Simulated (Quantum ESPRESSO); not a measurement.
## Pb: workfunction calculation (part 1 of 2)

Pb (slab, 4 atoms in the cell), computed with Kohn-Sham DFT of a periodic cell, LDA, JTH 2.0 LDA, no spin polarisation (Quantum ESPRESSO 7.5).

The structure derives from an entry of the Crystallography Open Database.

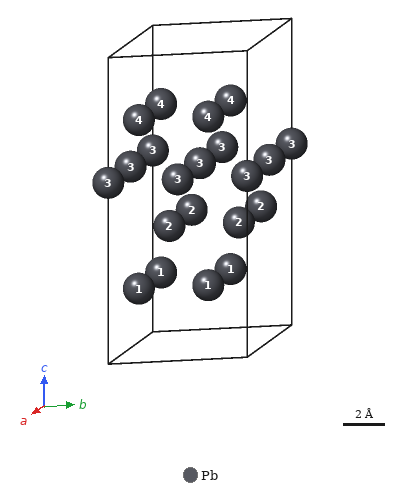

Figure 1. The structure (spheres-only view of the 2 × 2 repeat of the cell, with the vacuum cut short, seen slightly off an axis; atoms are numbered from 1 in the order of the input). An atom can appear more than once, as a periodic image.

## Input file
```
&CONTROL
  calculation = 'scf'
  prefix = 'pwscf'
  outdir = './tmp'
  pseudo_dir = './pseudo'
  tprnfor = .true.
  disk_io = 'low'
/
&SYSTEM
  ibrav = 0
  celldm(1) = 8
  nat = 4
  ntyp = 1
  ecutwfc = 45
  ecutrho = 270
  nbnd = 38
  occupations = 'smearing'
  smearing = 'mp'
  degauss = 0.00367493
  assume_isolated = 'esm'
  esm_bc = 'bc1'
/
&ELECTRONS
  conv_thr = 1d-07
  electron_maxstep = 150
  mixing_beta = 0.3
  mixing_mode = 'local-TF'
  diago_david_ndim = 3
  tqr = .true.
/
ATOMIC_SPECIES
Pb   207.2000 Pb.LDA_PW-JTH.UPF
CELL_PARAMETERS alat
  0.8250602502184  -0.0000000000000  -0.0000000000000
 -0.4125301251210   0.7145231363607   0.0000000000000
  0.0000000000000   0.0000000000000   5.5642131037975
ATOMIC_POSITIONS crystal
Pb     0.6666666667    0.3333333333   -0.1816048903
Pb     0.3333333333    0.6666666667   -0.0605349634
Pb     0.0000000000    0.0000000000    0.0605349634
Pb     0.6666666667    0.3333333333    0.1816048903
K_POINTS automatic
9 9 1 0 0 0
```

## File pp_density.in
```
&INPUTPP
  prefix = 'pwscf'
  outdir = './tmp'
  filplot = 'density.dat'
  plot_num = 0
/
&PLOT
  nfile = 1
  filepp(1) = 'density.dat'
  iflag = 3
  output_format = 6
  fileout = 'density.cube'
/
```

## File pp_potential.in
```
&INPUTPP
  prefix = 'pwscf'
  outdir = './tmp'
  filplot = 'potential.dat'
  plot_num = 11
/
&PLOT
  nfile = 1
  filepp(1) = 'potential.dat'
  iflag = 3
  output_format = 6
  fileout = 'potential.cube'
/
```

Launched with:
```bash
OMP_NUM_THREADS=1 mpirun -n 2 pw.x -nk 2 -in pw.in > pw.out
OMP_NUM_THREADS=1 mpirun -n 1 pp.x -in pp_density.in > pp_density.out
OMP_NUM_THREADS=1 mpirun -n 1 pp.x -in pp_potential.in > pp_potential.out
```

## Log
```
This program is part of the open-source Quantum ESPRESSO suite
     for quantum simulation of materials; please cite
         "P. Giannozzi et al., J. Phys.:Condens. Matter 21 395502 (2009);
         "P. Giannozzi et al., J. Phys.:Condens. Matter 29 465901 (2017);
         "P. Giannozzi et al., J. Chem. Phys. 152 154105 (2020);
          URL
     in publications or presentations arising from this work. More details at

     file Pb.LDA_PW-JTH.UPF: wavefunction(s)  0S 6P 0P 5D 0D renormalized
     Message from routine setup:
     using ibrav=0 with symmetry is DISCOURAGED, use correct ibrav instead

     K-points division:     npool     =       2
     Subspace diagonalization in iterative solution of the eigenvalue problem:
     a serial algorithm will be used

     G-vector sticks info
     --------------------
     sticks:   dense  smooth     PW     G-vecs:    dense   smooth      PW
     Sum         817     547    163               125753    68441   11247

     Using Slab Decomposition

     bravais-lattice index     =            0
     lattice parameter (alat)  =       8.0000  a.u.
     unit-cell volume          =    1679.4832 (a.u.)^3
     number of atoms/cell      =            4
     number of atomic types    =            1
     number of electrons       =        56.00
     number of Kohn-Sham states=           38
     kinetic-energy cutoff     =      45.0000  Ry
     charge density cutoff     =     270.0000  Ry
     scf convergence threshold =      1.0E-07
     mixing beta               =       0.3000
     number of iterations used =            8  local-TF  mixing
     Exchange-correlation= SLA PW NOGX NOGC
                           (   1   4   0   0   0   0   0)

     Effective Screening Medium Method
     =================================
     Boundary Conditions: Vacuum-Slab-Vacuum
     total charge in unit cell        =   0.0000
     grid points for fit at edges     =        4

     celldm(1)=   8.000000  celldm(2)=   0.000000  celldm(3)=   0.000000
     celldm(4)=   0.000000  celldm(5)=   0.000000  celldm(6)=   0.000000

     crystal axes: (cart. coord. in units of alat)
               a(1) = (   0.825060  -0.000000  -0.000000 )
               a(2) = (  -0.412530   0.714523   0.000000 )
               a(3) = (   0.000000   0.000000   5.564213 )

     reciprocal axes: (cart. coord. in units 2 pi/alat)
               b(1) = (  1.212033  0.699767 -0.000000 )
               b(2) = (  0.000000  1.399535 -0.000000 )
               b(3) = (  0.000000  0.000000  0.179720 )

     PseudoPot. # 1 for Pb read from file:
     Pb.LDA_PW-JTH.UPF
     Pseudo is Projector augmented-wave + core cor, Zval = 14.0
     Generated using ATOMPAW code
     Shape of augmentation charge: BESSEL
     Using radial grid of 1130 points,  6 beta functions with:
                l(1) =   0
                l(2) =   0
                l(3) =   1
                l(4) =   1
                l(5) =   2
                l(6) =   2
     Q(r) pseudized with 0 coefficients

     atomic species   valence    mass     pseudopotential
     Pb               14.00   207.20000     Pb( 1.00)

     12 Sym. Ops., with inversion, found ( 6 have fractional translation)

   Cartesian axes

     site n.     atom                  positions (alat units)
         1        Pb     tau(   1) = (   0.4125301   0.2381744  -1.0104883  )
         2        Pb     tau(   2) = (  -0.0000000   0.4763488  -0.3368294  )
         3        Pb     tau(   3) = (   0.0000000   0.0000000   0.3368294  )
         4        Pb     tau(   4) = (   0.4125301   0.2381744   1.0104883  )

     number of k points=    12  Methfessel-Paxton smearing, width (Ry)=  0.0037
                       cart. coord. in units 2pi/alat
        k(    1) = (   0.0000000   0.0000000   0.0000000), wk =   0.0246914
        k(    2) = (   0.0000000   0.1555039   0.0000000), wk =   0.1481481
        k(    3) = (   0.0000000   0.3110077   0.0000000), wk =   0.1481481
        k(    4) = (   0.0000000   0.4665116   0.0000000), wk =   0.1481481
        k(    5) = (   0.0000000   0.6220155   0.0000000), wk =   0.1481481
        k(    6) = (   0.1346703   0.2332558   0.0000000), wk =   0.1481481
        k(    7) = (   0.1346703   0.3887597   0.0000000), wk =   0.2962963
        k(    8) = (   0.1346703   0.5442635   0.0000000), wk =   0.2962963
        k(    9) = (   0.1346703   0.6997674   0.0000000), wk =   0.1481481
        k(   10) = (   0.2693406   0.4665116   0.0000000), wk =   0.1481481
        k(   11) = (   0.2693406   0.6220155   0.0000000), wk =   0.2962963
        k(   12) = (   0.4040109   0.6997674   0.0000000), wk =   0.0493827

     Dense  grid:   125753 G-vectors     FFT dimensions: (  36,  36, 240)

     Smooth grid:    68441 G-vectors     FFT dimensions: (  30,  30, 192)
     Real space treatment of Q(r)

     Initializing real-space augmentation for DENSE grid
     Message from routine real_space_q:
     integrated real space q too different from target q
     Largest difference:   0.000011 for atom type # 1

     Initial potential from superposition of free atoms

     starting charge      55.9928, renormalised to      56.0000

     negative rho (up, down):  3.204E-04 0.000E+00
     Starting wfcs are   72 randomized atomic wfcs
     Checking if some PAW data can be deallocated...

     Self-consistent Calculation

     iteration #  1     ecut=    45.00 Ry     beta= 0.30
     Davidson diagonalization with overlap
     ethr =  1.00E-02,  avg # of iterations = 14.1

     Threshold (ethr) on eigenvalues was too large:
     Diagonalizing with lowered threshold

     Davidson diagonalization with overlap
     c_bands:  3 eigenvalues not converged
     c_bands:  1 eigenvalues not converged
     c_bands:  3 eigenvalues not converged
     c_bands:  3 eigenvalues not converged
     c_bands:  2 eigenvalues not converged
     c_bands:  5 eigenvalues not converged
     ethr =  3.89E-05,  avg # of iterations = 21.7

     negative rho (up, down):  3.500E-05 0.000E+00

     total energy              =   -3392.91653204 Ry
     estimated scf accuracy    <       0.05616126 Ry

     iteration #  2     ecut=    45.00 Ry     beta= 0.30
     Davidson diagonalization with overlap
     c_bands:  2 eigenvalues not converged
     c_bands:  1 eigenvalues not converged
     c_bands:  1 eigenvalues not converged
     ethr =  1.00E-04,  avg # of iterations = 15.7

     negative rho (up, down):  8.020E-08 0.000E+00

     total energy              =   -3392.90800909 Ry
     estimated scf accuracy    <       0.03831152 Ry

     iteration #  3     ecut=    45.00 Ry     beta= 0.30
     Davidson diagonalization with overlap
     c_bands:  1 eigenvalues not converged
     ethr =  6.84E-05,  avg # of iterations =  7.0

     total energy              =   -3392.91100727 Ry
     estimated scf accuracy    <       0.00215197 Ry

     iteration #  4     ecut=    45.00 Ry     beta= 0.30
     Davidson diagonalization with overlap
     c_bands:  1 eigenvalues not converged
     c_bands:  4 eigenvalues not converged
     c_bands:  3 eigenvalues not converged
     c_bands:  2 eigenvalues not converged
     c_bands:  2 eigenvalues not converged
     c_bands:  1 eigenvalues not converged
     ethr =  3.84E-06,  avg # of iterations = 20.0

     total energy              =   -3392.91275862 Ry
     estimated scf accuracy    <       0.00143111 Ry

     iteration #  5     ecut=    45.00 Ry     beta= 0.30
     Davidson diagonalization with overlap
     c_bands:  1 eigenvalues not converged
     c_bands:  1 eigenvalues not converged
     c_bands:  2 eigenvalues not converged
     ethr =  2.56E-06,  avg # of iterations = 16.2

     negative rho (up, down):  1.806E-07 0.000E+00

     total energy              =   -3392.91321305 Ry
     estimated scf accuracy    <       0.00118089 Ry

     iteration #  6     ecut=    45.00 Ry     beta= 0.30
     Davidson diagonalization with overlap
     c_bands:  1 eigenvalues not converged
     c_bands:  1 eigenvalues not converged
     c_bands:  1 eigenvalues not converged
     ethr =  2.11E-06,  avg # of iterations = 14.8

     negative rho (up, down):  4.025E-08 0.000E+00

     total energy              =   -3392.91262520 Ry
     estimated scf accuracy    <       0.00107902 Ry

     iteration #  7     ecut=    45.00 Ry     beta= 0.30
     Davidson diagonalization with overlap
     ethr =  1.93E-06,  avg # of iterations =  6.4

     negative rho (up, down):  1.248E-04 0.000E+00

     total energy              =   -3392.91249856 Ry
     estimated scf accuracy    <       0.00025987 Ry

     iteration #  8     ecut=    45.00 Ry     beta= 0.30
     Davidson diagonalization with overlap
     c_bands:  1 eigenvalues not converged
     ethr =  4.64E-07,  avg # of iterations = 13.3

     negative rho (up, down):  2.715E-04 0.000E+00

     total energy              =   -3392.91201253 Ry
     estimated scf accuracy    <       0.00024718 Ry

     iteration #  9     ecut=    45.00 Ry     beta= 0.30
     Davidson diagonalization with overlap
     ethr =  4.41E-07,  avg # of iterations =  5.2

     negative rho (up, down):  1.449E-04 0.000E+00

     total energy              =   -3392.91187262 Ry
     estimated scf accuracy    <       0.00016250 Ry

     iteration # 10     ecut=    45.00 Ry     beta= 0.30
     Davidson diagonalization with overlap
     ethr =  2.90E-07,  avg # of iterations =  1.0

     negative rho (up, down):  1.971E-04 0.000E+00

     total energy              =   -3392.91129213 Ry
     estimated scf accuracy    <       0.00005677 Ry

     iteration # 11     ecut=    45.00 Ry     beta= 0.30
     Davidson diagonalization with overlap
     c_bands:  2 eigenvalues not converged
     ethr =  1.01E-07,  avg # of iterations = 12.3

     negative rho (up, down):  2.923E-04 0.000E+00

     total energy              =   -3392.91124247 Ry
     estimated scf accuracy    <       0.00000507 Ry

     iteration # 12     ecut=    45.00 Ry     beta= 0.30
     Davidson diagonalization with overlap
     ethr =  9.06E-09,  avg # of iterations =  8.0

     negative rho (up, down):  3.432E-04 0.000E+00

     total energy              =   -3392.91116054 Ry
     estimated scf accuracy    <       0.00000291 Ry

     iteration # 13     ecut=    45.00 Ry     beta= 0.30
     Davidson diagonalization with overlap
     ethr =  5.19E-09,  avg # of iterations =  4.2

     negative rho (up, down):  3.284E-04 0.000E+00

     total energy              =   -3392.91119042 Ry
     estimated scf accuracy    <       0.00000066 Ry

     iteration # 14     ecut=    45.00 Ry     beta= 0.30
     Davidson diagonalization with overlap
     ethr =  1.17E-09,  avg # of iterations =  9.0

     negative rho (up, down):  3.264E-04 0.000E+00

     total energy              =   -3392.91119266 Ry
     estimated scf accuracy    <       0.00000047 Ry

     iteration # 15     ecut=    45.00 Ry     beta= 0.30
     Davidson diagonalization with overlap
     ethr =  8.39E-10,  avg # of iterations =  1.0

     negative rho (up, down):  3.417E-04 0.000E+00

     total energy              =   -3392.91117787 Ry
     estimated scf accuracy    <       0.00000048 Ry

     iteration # 16     ecut=    45.00 Ry     beta= 0.30
     Davidson diagonalization with overlap
     ethr =  8.39E-10,  avg # of iterations =  2.9

     negative rho (up, down):  3.435E-04 0.000E+00

     total energy              =   -3392.91118458 Ry
     estimated scf accuracy    <       0.00000014 Ry

     iteration # 17     ecut=    45.00 Ry     beta= 0.30
     Davidson diagonalization with overlap
     ethr =  2.51E-10,  avg # of iterations =  4.1

     negative rho (up, down):  3.404E-04 0.000E+00

     End of self-consistent calculation

          k = 0.0000 0.0000 0.0000 (  8477 PWs)   bands (ev):
```

The Quantum ESPRESSO run behind this took 3 min of wall time on 2 MPI ranks of Arm Neoverse N1. The host was shared with other jobs, which can slow a run.
